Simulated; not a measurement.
# AlSi3Sn3: what a guessed cell relaxes into, part 2 of 3

The task: take a trial cell of AlSi3Sn3 to zero force and stress.

DFT PBE+D3(BJ), scalar-relativistic, plane waves, PAW. Earlier steps stand in the parts before.

## (3) Coarse relaxation

Input file input.yaml:

```yaml
crystal:
  lattice:
    - [7.34281743, 0.0, 0.0]
    - [-3.67140872, 6.35906643, 0.0]
    - [0.0, 0.0, 2.2]
  atoms:
    - { symbol: Al, position: [0.0, 0.0, 0.5] }
    - { symbol: Si, position: [0.66666667, 0.0, 0.0] }
    - { symbol: Si, position: [0.33333333, 0.33333333, 0.0] }
    - { symbol: Si, position: [0.0, 0.66666667, 0.0] }
    - { symbol: Sn, position: [0.66666667, 0.66666667, 0.0] }
    - { symbol: Sn, position: [0.33333333, 0.0, 0.0] }
    - { symbol: Sn, position: [0.0, 0.33333333, 0.0] }
basis:
  ecutwfc: 420
kpoints:
  mp_grid: { grid: [3, 3, 8] }
hamiltonian:
  xc: pbe
  dispersion: d3bj
scf:
  occupations: { method: gaussian, width: 0.1 }
  lower_state_search: "off"
output:
  forces: true
  stress: true
  eigenvalues: true
relax:
  adjacent_minimum: "off"
  f_tol: 0.04
  max_steps: 70
  cell: { stress_tol: 0.4 }
```

Launch:

```sh
$ dft run input.yaml --threads 1 --pin off --max-ram 2560MiB --backend cpu --events-out ev --progress --plain --runs-dir out
```

Output:

```text
Warning: RAYON_NUM_THREADS=1 ignored (pool sized by the plan → 1); use --threads N
Engine: dft, x86_64-unknown-linux-gnu
Pseudopotentials: kind: paw
Pseudopotential: Al, paw, valence charge 3, recommended cutoff 420 eV (normal), Al.paw
Pseudopotential: Si, paw, valence charge 4, recommended cutoff 420 eV (normal), Si.paw
Pseudopotential: Sn, paw, valence charge 14, recommended cutoff 420 eV (normal), Sn.paw
Functional definition: PBE
  parameter kappa = 0.804
  parameter beta = 0.06672455060314922
  exchange = pbe_x(kappa = kappa, mu = beta*pi^2/3)
  correlation = pbe_c(beta = beta)
Crystal: 7 atoms, lattice volume = 102.726 Å³
Basis set: ecut = 420 eV, 2047 PW (Γ), exchange–correlation on 100×100×30 points (8 copies of the dense FFT grid, shifted against one another)
Bands: 36, of which v1, the nominal top of the filled ones, is band 29 counted from 1 (28 counted from 0)
Symmetry: 12 space group operations
Space group: P-62m (ITA 189), of the structure as read, at distance tolerance 4.7e-5 Å
k-points: 15 of 72 (time reversal used)
Non-local potential: Al, projectors of the file, l = 0: 2, l = 1: 2, l = 2: 1
Non-local potential: Si, projectors of the file, l = 0: 2, l = 1: 2, l = 2: 2
Non-local potential: Sn, projectors of the file, l = 0: 2, l = 1: 2, l = 2: 2, l = 3: 2
PAW form: soft (Blöchl's): semilocal exchange-correlation on the pseudo side does not see the compensation charge
PAW one-centre angular grid: Al, 110 points (default); XC on 64 Gauss nodes
PAW one-centre angular grid: Si, 110 points (default); XC on 64 Gauss nodes
PAW one-centre angular grid: Sn, 590 points (default); XC on 64 Gauss nodes
Initial density: superposition of atomic densities (neutral atoms: chi_scale 0, normalization atom), corrected by the library's trained network
Initial wavefunctions: pseudopotential atomic-orbital guess
Functional: x = pbe(κ = 0.804, μ = 0.2195149727645171), c = pbe(β = 0.06672455060314922)
SCF iter   1: F=—  HF=-20501.674384 eV  |F-HF|=—  |Δ(HF+E_count)|=         —  Δρ=5.13e-3  dr2=7.45e-2  ethr=1.77e-3  ⟨swp⟩=11.5  Hψ=3325  notcnv=0
preconditioner: auto → Kerker (q_TF=auto, 2.473 Å⁻¹)  [metal: Δε(μ)=0.061 eV  Ē_g=18.086 eV  σ=0.100 eV  W_gap=0.31  n_scr=18 (ndim 8)  ℏωp=27.7 eV  f_vac=0.001  D(μ)=3.62/eV (n_scr^D=18)]
SCF iter   2: F=—  HF=-20501.666508 eV  |F-HF|=—  |Δ(HF+E_count)|=   7.88e-3  Δρ=2.89e-3  dr2=2.17e-2  ethr=1.31e-4  ⟨swp⟩=1.3  Hψ=673  notcnv=0  defer=1
SCF iter   3: F=—  HF=-20501.663322 eV  |F-HF|=—  |Δ(HF+E_count)|=   3.19e-3  Δρ=3.86e-4  dr2=1.31e-4  ethr=3.80e-5  ⟨swp⟩=2.0  Hψ=615  notcnv=0  defer=1
SCF iter   4: F=—  HF=-20501.663338 eV  |F-HF|=—  |Δ(HF+E_count)|=   1.56e-5  Δρ=1.13e-4  dr2=1.06e-5  ethr=2.31e-7  ⟨swp⟩=2.7  Hψ=984  notcnv=0  defer=1
SCF iter   5: F=—  HF=-20501.663517 eV  |F-HF|=—  |Δ(HF+E_count)|=   1.79e-4  Δρ=3.88e-5  dr2=2.60e-6  ethr=1.86e-8  ⟨swp⟩=2.0  Hψ=935  notcnv=0  defer=1
SCF iter   6: F=—  HF=-20501.663517 eV  |F-HF|=—  |Δ(HF+E_count)|=   7.07e-7  Δρ=1.16e-5  dr2=4.71e-7  ethr=4.57e-9  ⟨swp⟩=2.2  Hψ=632  notcnv=0  defer=1
SCF iter   7: F=-20501.663518 eV  HF=-20501.663518 eV  |F-HF|=5.36e-9  |Δ(HF+E_count)|=   8.44e-8  Δρ=4.56e-6  dr2=5.25e-8  ethr=1.75e-10  ⟨swp⟩=11.9  Hψ=2660  notcnv=0
SCF 1 converged in 7 iterations: F = -20501.663518 eV  dr2 = 5.25e-8
relax step   1: F+E_penalty+E_count = -20501.66351752 eV  Δ(F+E_penalty+E_count) = +0.000e0 eV  max|allowed force component| = 2.769e0 eV/Å  Δτ_max = 0.0000 Å  P = +98.547 GPa  Ω = 102.726 Å³  (7 SCF iters, dr2 threshold 1.00e-7 eV, accepted)
Crystal: 7 atoms, lattice volume = 111.658 Å³
Basis set: ecut = 420 eV, 2179 PW (Γ), exchange–correlation on 100×100×30 points (8 copies of the dense FFT grid, shifted against one another)
Initial density: handed on by an earlier stage of this run
Initial wavefunctions: those handed on with the density
iter 1 solved again at ethr=6.59e-4 eV; its pass at ethr=3.10e-3 eV (dr2=3.75e-1 eV) is discarded
SCF iter   1: F=—  HF=-20507.693830 eV  |F-HF|=—  |Δ(HF+E_count)|=         —  Δρ=9.75e-3  dr2=3.80e-1  ethr=6.59e-4  ⟨swp⟩=1.1  Hψ=3377  notcnv=0
preconditioner: auto → Kerker (q_TF=auto, 2.439 Å⁻¹)  [metal: Δε(μ)=0.097 eV  Ē_g=17.727 eV  σ=0.100 eV  W_gap=0.42  n_scr=18 (ndim 8)  ℏωp=26.5 eV  f_vac=0.007  D(μ)=3.63/eV (n_scr^D=18)]
SCF iter   2: F=—  HF=-20507.627742 eV  |F-HF|=—  |Δ(HF+E_count)|=   6.61e-2  Δρ=5.83e-3  dr2=1.41e-1  ethr=6.59e-4  ⟨swp⟩=2.0  Hψ=614  notcnv=0
SCF iter   3: F=—  HF=-20507.593544 eV  |F-HF|=—  |Δ(HF+E_count)|=   3.42e-2  Δρ=9.04e-4  dr2=2.99e-3  ethr=2.47e-4  ⟨swp⟩=2.0  Hψ=780  notcnv=0
SCF iter   4: F=—  HF=-20507.593433 eV  |F-HF|=—  |Δ(HF+E_count)|=   1.11e-4  Δρ=4.54e-4  dr2=7.64e-4  ethr=5.24e-6  ⟨swp⟩=2.0  Hψ=671  notcnv=0
SCF iter   5: F=—  HF=-20507.593464 eV  |F-HF|=—  |Δ(HF+E_count)|=   3.12e-5  Δρ=1.70e-4  dr2=8.15e-5  ethr=1.34e-6  ⟨swp⟩=2.2  Hψ=668  notcnv=0
SCF iter   6: F=—  HF=-20507.593566 eV  |F-HF|=—  |Δ(HF+E_count)|=   1.01e-4  Δρ=4.44e-5  dr2=3.42e-6  ethr=1.43e-7  ⟨swp⟩=2.5  Hψ=848  notcnv=0
SCF iter   7: F=-20507.593568 eV  HF=-20507.593568 eV  |F-HF|=6.20e-8  |Δ(HF+E_count)|=   2.30e-6  Δρ=1.08e-5  dr2=1.39e-7  ethr=1.23e-9  ⟨swp⟩=9.6  Hψ=2799  notcnv=0
SCF 2 converged in 7 iterations: F = -20507.593568 eV  dr2 = 1.39e-7
relax step   2: F+E_penalty+E_count = -20507.59356815 eV  Δ(F+E_penalty+E_count) = -5.930e0 eV  max|allowed force component| = 1.727e0 eV/Å  Δτ_max = 0.0266 Å  P = +64.969 GPa  Ω = 111.658 Å³  energy of the carried Pulay correction = -8.719e-3 eV  (7 SCF iters, dr2 threshold 7.00e-7 eV, accepted)
Crystal: 7 atoms, lattice volume = 121.701 Å³
Basis set: ecut = 420 eV, 2367 PW (Γ), exchange–correlation on 100×100×30 points (8 copies of the dense FFT grid, shifted against one another)
iter 1 solved again at ethr=3.69e-4 eV; its pass at ethr=3.10e-3 eV (dr2=2.10e-1 eV) is discarded
SCF iter   1: F=—  HF=-20511.706699 eV  |F-HF|=—  |Δ(HF+E_count)|=         —  Δρ=7.21e-3  dr2=2.13e-1  ethr=3.69e-4  ⟨swp⟩=1.1  Hψ=3367  notcnv=0
preconditioner: auto → Resta (q_TF=auto, 2.404 Å⁻¹)  ε∞=3.2  [insulator: Δε(μ)=0.180 eV  Ē_g=17.265 eV  σ=0.100 eV  W_gap=0.57  n_scr=18 (ndim 8)  ℏωp=25.4 eV  f_vac=0.010  D(μ)=4.58/eV (n_scr^D=32)  ε∞_Penn≈3.2]
SCF iter   2: F=—  HF=-20511.653920 eV  |F-HF|=—  |Δ(HF+E_count)|=   5.28e-2  Δρ=3.07e-3  dr2=1.63e-2  ethr=3.69e-4  ⟨swp⟩=2.1  Hψ=765  notcnv=0
SCF iter   3: F=—  HF=-20511.649178 eV  |F-HF|=—  |Δ(HF+E_count)|=   4.74e-3  Δρ=1.22e-3  dr2=2.18e-3  ethr=2.86e-5  ⟨swp⟩=2.0  Hψ=692  notcnv=0
SCF iter   4: F=—  HF=-20511.648720 eV  |F-HF|=—  |Δ(HF+E_count)|=   4.58e-4  Δρ=3.47e-4  dr2=1.72e-4  ethr=3.83e-6  ⟨swp⟩=2.0  Hψ=665  notcnv=0
SCF iter   5: F=—  HF=-20511.648671 eV  |F-HF|=—  |Δ(HF+E_count)|=   4.87e-5  Δρ=8.32e-5  dr2=1.45e-5  ethr=3.02e-7  ⟨swp⟩=2.1  Hψ=777  notcnv=0
SCF iter   6: F=—  HF=-20511.648677 eV  |F-HF|=—  |Δ(HF+E_count)|=   5.70e-6  Δρ=2.85e-5  dr2=1.48e-6  ethr=2.55e-8  ⟨swp⟩=2.3  Hψ=955  notcnv=0
SCF iter   7: F=-20511.648679 eV  HF=-20511.648679 eV  |F-HF|=4.31e-8  |Δ(HF+E_count)|=   1.79e-6  Δρ=5.57e-6  dr2=5.16e-8  ethr=1.23e-9  ⟨swp⟩=7.7  Hψ=2366  notcnv=0
SCF 3 converged in 7 iterations: F = -20511.648679 eV  dr2 = 5.16e-8
relax step   3: F+E_penalty+E_count = -20511.64867891 eV  Δ(F+E_penalty+E_count) = -4.055e0 eV  max|allowed force component| = 9.746e-1 eV/Å  Δτ_max = 0.0270 Å  P = +40.412 GPa  Ω = 121.701 Å³  energy of the carried Pulay correction = -1.770e-2 eV  (7 SCF iters, dr2 threshold 7.00e-7 eV, accepted)
[... from here on, the SCF cycles and remarks between the steps are left out ...]
relax step   4: F+E_penalty+E_count = -20514.31807072 eV  Δ(F+E_penalty+E_count) = -2.669e0 eV  max|allowed force component| = 5.963e-1 eV/Å  Δτ_max = 0.0300 Å  P = +22.910 GPa  Ω = 133.055 Å³  energy of the carried Pulay correction = -2.694e-2 eV  (7 SCF iters, dr2 threshold 7.00e-7 eV, accepted)
relax step   5: F+E_penalty+E_count = -20515.88448344 eV  Δ(F+E_penalty+E_count) = -1.566e0 eV  max|allowed force component| = 5.645e-1 eV/Å  Δτ_max = 0.0548 Å  P = +10.524 GPa  Ω = 144.907 Å³  energy of the carried Pulay correction = -3.570e-2 eV  (6 SCF iters, dr2 threshold 7.00e-7 eV, accepted)
relax step   6: F+E_penalty+E_count = -20516.76361807 eV  Δ(F+E_penalty+E_count) = -8.791e-1 eV  max|allowed force component| = 3.364e-1 eV/Å  Δτ_max = 0.2000 Å  P = +5.513 GPa  Ω = 149.425 Å³  energy of the carried Pulay correction = -3.883e-2 eV  (6 SCF iters, dr2 threshold 7.00e-7 eV, accepted)
relax step   7: F+E_penalty+E_count = -20517.12524829 eV  Δ(F+E_penalty+E_count) = -3.616e-1 eV  max|allowed force component| = 2.158e-1 eV/Å  Δτ_max = 0.1160 Å  P = +1.634 GPa  Ω = 154.303 Å³  energy of the carried Pulay correction = -4.208e-2 eV  (6 SCF iters, dr2 threshold 7.00e-7 eV, accepted)
relax step   8: F+E_penalty+E_count = -20517.15728573 eV  Δ(F+E_penalty+E_count) = -3.204e-2 eV  max|allowed force component| = 3.122e-1 eV/Å  Δτ_max = 0.0619 Å  P = -0.296 GPa  Ω = 156.217 Å³  energy of the carried Pulay correction = -4.333e-2 eV  (6 SCF iters, dr2 threshold 7.00e-7 eV, accepted)
relax step   9: F+E_penalty+E_count = -20517.17368358 eV  Δ(F+E_penalty+E_count) = -1.640e-2 eV  max|allowed force component| = 1.575e-2 eV/Å  Δτ_max = 0.0320 Å  P = -0.165 GPa  Ω = 156.183 Å³  energy of the carried Pulay correction = -4.331e-2 eV  (5 SCF iters, dr2 threshold 7.00e-7 eV, accepted)
relax step  10: F+E_penalty+E_count = -20517.46795525 eV  Δ(F+E_penalty+E_count) = -2.943e-1 eV  max|allowed force component| = 2.399e-2 eV/Å  Δτ_max = 0.0000 Å  P = +1.862 GPa  Ω = 156.183 Å³  stress off target by 4.79e0 GPa  SCF on the basis re-selected at this cell (its energy is not comparable with the rows above)  (7 SCF iters)
relax step  11: F+E_penalty+E_count = -20517.53862712 eV  Δ(F+E_penalty+E_count) = -7.067e-2 eV  max|allowed force component| = 5.671e-2 eV/Å  Δτ_max = 0.0178 Å  P = +0.119 GPa  Ω = 161.054 Å³  energy of the carried Pulay correction = -1.363e-3 eV  (6 SCF iters, dr2 threshold 7.00e-7 eV, accepted)
relax step  12: F+E_penalty+E_count = -20517.53975721 eV  Δ(F+E_penalty+E_count) = -1.130e-3 eV  max|allowed force component| = 1.320e-2 eV/Å  Δτ_max = 0.0057 Å  P = -0.064 GPa  Ω = 161.355 Å³  energy of the carried Pulay correction = -1.436e-3 eV  (6 SCF iters, dr2 threshold 2.01e-7 eV, accepted)
iter 1 solved again at ethr=7.80e-7 eV; its pass at ethr=3.10e-3 eV (dr2=4.45e-4 eV) is discarded
SCF iter   1: F=—  HF=-20517.541165 eV  |F-HF|=—  |Δ(HF+E_count)|=         —  Δρ=3.70e-5  dr2=3.25e-7  ethr=7.80e-7  ⟨swp⟩=3.1  Hψ=3848  notcnv=0
eigensolver tolerance schedule: the retry pair's looser diagonalisation over-reported the residual by 1368.28 of it (diagonalisation noise at 0.53 of the residual, at the tolerance the schedule requests for it); recorded, not acted on — ethr = c·dr2/N_el stays at c = 1.0e-1
preconditioner: auto → Kerker (q_TF=auto, 2.294 Å⁻¹)  [metal: Δε(μ)=0.083 eV  Ē_g=15.855 eV  σ=0.100 eV  W_gap=0.40  n_scr=20 (ndim 8)  ℏωp=22.1 eV  f_vac=0.009  D(μ)=4.75/eV (n_scr^D=32)]
SCF iter   2: F=—  HF=-20517.541158 eV  |F-HF|=—  |Δ(HF+E_count)|=   6.72e-6  Δρ=1.88e-5  dr2=8.39e-8  ethr=5.70e-10  ⟨swp⟩=3.2  Hψ=1136  notcnv=0
SCF iter   3: F=—  HF=-20517.541159 eV  |F-HF|=—  |Δ(HF+E_count)|=   5.60e-7  Δρ=5.73e-6  dr2=1.40e-8  ethr=1.47e-10  ⟨swp⟩=2.0  Hψ=744  notcnv=0
SCF iter   4: F=-20517.541159 eV  HF=-20517.541159 eV  |F-HF|=1.16e-9  |Δ(HF+E_count)|=   5.28e-8  Δρ=7.49e-7  dr2=2.26e-9  ethr=7.86e-12  ⟨swp⟩=7.3  Hψ=2257  notcnv=0
SCF 13 converged in 4 iterations: F = -20517.541159 eV  dr2 = 2.26e-9
relax step  13: F+E_penalty+E_count = -20517.54115860 eV  Δ(F+E_penalty+E_count) = -1.401e-3 eV  max|allowed force component| = 1.315e-2 eV/Å  Δτ_max = 0.0000 Å  P = -0.069 GPa  Ω = 161.355 Å³  stress off target by 9.29e-2 GPa  SCF on the basis re-selected at this cell (its energy is not comparable with the rows above)  (4 SCF iters)
basis re-selected at this cell: Δ(F+E_penalty+E_count) = -1.401e-3 eV, ΔP = -0.006 GPa vs the last step (what re-selecting the basis moved, of the pressure what is left beyond the Pulay correction that the steps carried, after the strain that the cell walked since its last selection, with what the two solves' SCF thresholds leave and, on support functions, any second-order correction that the steps lacked; it is no measure of the basis error at this ecutwfc). This SCF's stress stands 9.29e-2 GPa from its target on what of the cell is left free (relax.cell.stress_tol is 4.00e-1 GPa) and its largest allowed force component is 1.31e-2 eV/Å (relax.f_tol is 4.00e-2 eV/Å): within both
SCF converged after 4 iterations
Free energy (F): -20517.541159 eV
Harris-Foulkes:  -20517.541159 eV  (|F-HF|=1.16e-9)
Internal energy: -20517.517392 eV  (E = F + TS)
E sigma→0 (E₀):  -20517.529275 eV
Entropy (-TS):   -0.023767 eV (-3.395 meV/atom)
Fermi energy:    8.463163 eV
--- Per-component energies (eV) ---
  E_band       = -284.349130
  E_kinetic    = 702.796994
  E_local      = -3477.945292  (includes V_loc(G=0)·N_el)
  E_nonlocal   = -8.527458
  E_hartree    = 2017.485832
  E_xc         = -1352.473364
  E_vxc        = -456.818079  (∫ρ·V_xc dr)
  E_paw        = -14415.290820  (= ΣΔE_a)
  E_vpaw       = -1078.826996  (= ΣTr[D̂ρ^β])
  E_aug_tail   = 0.000017  (compensation charges beyond the density's cutoff)
  E_ewald      = -3981.182204
  E_disp       = -2.381097  (pairwise vdW)
  E_smearing   = -0.023767  (= −TS)
  E_closure    = 0.000000  (closes the sum)
  Σ components = -20517.541159   (vs F -20517.541159, Δ=0.00e0)
--- Forces (eV/Å), atoms counted from 1 ---
  atom   1  Al     0.00000000     0.00000000     0.00000000
  atom   2  Si    -0.00427276    -0.00000000     0.00000000
  atom   3  Si     0.00213638     0.00370031     0.00000000
  atom   4  Si     0.00213638    -0.00370031     0.00000000
  atom   5  Sn    -0.00657359    -0.01138580     0.00000000
  atom   6  Sn     0.01314719     0.00000000     0.00000000
  atom   7  Sn    -0.00657359     0.01138580     0.00000000
  max |Σ_I F_I| component: 1.78e-16 eV/Å
--- Stress (GPa, compression-positive) ---
       -0.057348      -0.000000       0.000000
        0.000000      -0.057348       0.000000
        0.000000       0.000000      -0.092935
  P = ⅓ Tr σ = -0.0692 GPa (-0.692 kbar)
--- Band table (eV; the first three rows and the last of 15) ---
  k-point 0: bands = ["-13.0733", "-13.0656", "-13.0656", "-12.8612", "-12.8612", "-12.8542", "-12.8542", "-12.8506", "-12.8494", "-12.7379", "-12.7362", "-12.7362", "-12.7334", "-12.7334", "-12.7330", "-3.2651", "-0.7238", "-0.7238", "-0.3469", "-0.3469", "0.7061", "4.1489", "5.2700", "5.9814", "5.9814", "7.4191", "7.4191", "8.4860", "10.3702", "10.3702", "11.6064", "11.6064", "11.7021", "12.1356", "13.4724", "13.8268"]
  k-point 1: bands = ["-13.0118", "-13.0035", "-13.0035", "-12.8582", "-12.8582", "-12.8511", "-12.8511", "-12.8475", "-12.8467", "-12.7613", "-12.7596", "-12.7596", "-12.7569", "-12.7569", "-12.7567", "-3.0095", "-0.4754", "-0.4754", "-0.0916", "-0.0916", "0.9591", "4.3953", "5.5105", "6.2066", "6.2066", "7.6435", "7.6435", "8.7314", "9.6383", "10.5796", "10.5796", "11.5337", "11.5337", "11.9105", "11.9448", "11.9448"]
  k-point 2: bands = ["-12.8664", "-12.8618", "-12.8618", "-12.8508", "-12.8508", "-12.8404", "-12.8359", "-12.8346", "-12.8346", "-12.8174", "-12.8163", "-12.8163", "-12.8135", "-12.8123", "-12.8123", "-2.2520", "0.2519", "0.2519", "0.6740", "0.6740", "1.7075", "5.0937", "6.2139", "6.5418", "6.8065", "6.8065", "8.1502", "8.1502", "8.8983", "8.8983", "9.4172", "10.1919", "10.1919", "10.8153", "11.4872", "11.4872"]
  k-point 14: bands = ["-12.8954", "-12.8952", "-12.8952", "-12.8909", "-12.8909", "-12.8899", "-12.8433", "-12.8433", "-12.8392", "-12.8372", "-12.8280", "-12.8280", "-12.6384", "-12.6384", "-12.6335", "0.3686", "1.1850", "1.1850", "2.7553", "3.9251", "3.9925", "3.9925", "4.3855", "4.3855", "6.4630", "6.7234", "6.7234", "6.9319", "6.9319", "7.0657", "8.1014", "9.6238", "10.2271", "10.2271", "10.7140", "10.7140"]
--- Relaxed structure (11 steps of the walk, 11 accepted, 2 SCFs on fresh bases) ---
  F+E_penalty+E_count = -20517.54115860 eV   max|allowed force component| = 1.315e-2 eV/Å   (the final SCF, on the basis selected at the relaxed cell)
  cell:  # Å, volume = 161.3548 Å³
    - [7.91829141949859, 3.1129926245778757e-9, 0.0]
    - [-3.9591457124452263, 6.857441522297625, 0.0]
    - [0.0, 0.0, 2.9715851535611493]
  atoms:
    - { symbol: Al, position: [-2.0111734013949826e-18, -1.714713354804671e-18, 0.49999999999999994] }
    - { symbol: Si, position: [0.725506012043514, -3.7498413789731776e-18, 0.0] }
    - { symbol: Si, position: [0.27449398795648616, 0.27449398795648605, 0.0] }
    - { symbol: Si, position: [-5.551115123125783e-17, 0.7255060120435135, 0.0] }
    - { symbol: Sn, position: [0.609049401190479, 0.6090494011904788, 0.0] }
    - { symbol: Sn, position: [0.3909505988095211, -3.052912477232477e-18, 0.0] }
    - { symbol: Sn, position: [2.7755575615628914e-17, 0.3909505988095211, 0.0] }
```

Run time: 91 s. Hardware: 1 thread of AMD EPYC 7B13 (Zen 3), shared host; peak memory 0.46 GiB.

The steps of the relaxation:

| step | energy from step 1 (eV/cell) | largest force component (eV/Å) | pressure (GPa) | volume (Å³) |
| --- | --- | --- | --- | --- |
| 1 | 0.0000 | 2.7693 | 98.55 | 102.73 |
| 2 | -5.9300 | 1.7265 | 64.97 | 111.66 |
| 3 | -9.9852 | 0.9746 | 40.41 | 121.70 |
| 4 | -12.6546 | 0.5963 | 22.91 | 133.06 |
| 5 | -14.2210 | 0.5645 | 10.52 | 144.91 |
| 6 | -15.1001 | 0.3364 | 5.51 | 149.42 |
| 7 | -15.4617 | 0.2158 | 1.63 | 154.30 |
| 8 | -15.4938 | 0.3122 | -0.30 | 156.22 |
| 9 | -15.5102 | 0.0158 | -0.17 | 156.18 |
| 10 | -15.8044 | 0.0240 | 1.86 | 156.18 |
| 11 | -15.8751 | 0.0567 | 0.12 | 161.05 |
| 12 | -15.8762 | 0.0132 | -0.06 | 161.35 |
| 13 | -15.8776 | 0.0131 | -0.07 | 161.35 |

Step 1 is the start. Steps 10, 13 each repeat the geometry before them on a plane-wave basis chosen anew, so the energy can jump there without any move.

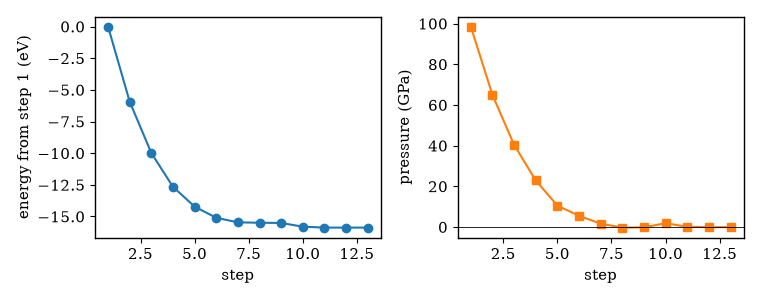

Energy and pressure along the relaxation.

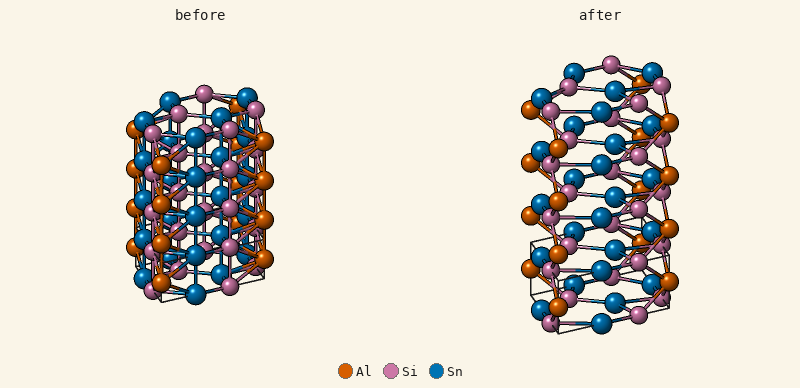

The structure before (left) and after (right) the relaxation, drawn at the same scale.

|  | before | after | change |
| --- | --- | --- | --- |
| a (Å) | 7.343 | 7.918 | +7.8 % |
| b (Å) | 7.343 | 7.918 | +7.8 % |
| c (Å) | 2.200 | 2.972 | +35.1 % |
| volume (Å³/atom) | 14.68 | 23.05 | +57.1 % |
| shortest distance (Å) | 2.200 | 2.633 | +19.7 % |
| space group (0.01 Å) | P-62m | P-62m | same |

Forces and stress were held to the start's 12 operations: a distortion of lower symmetry was not tested.

[end of part 2 of 3]
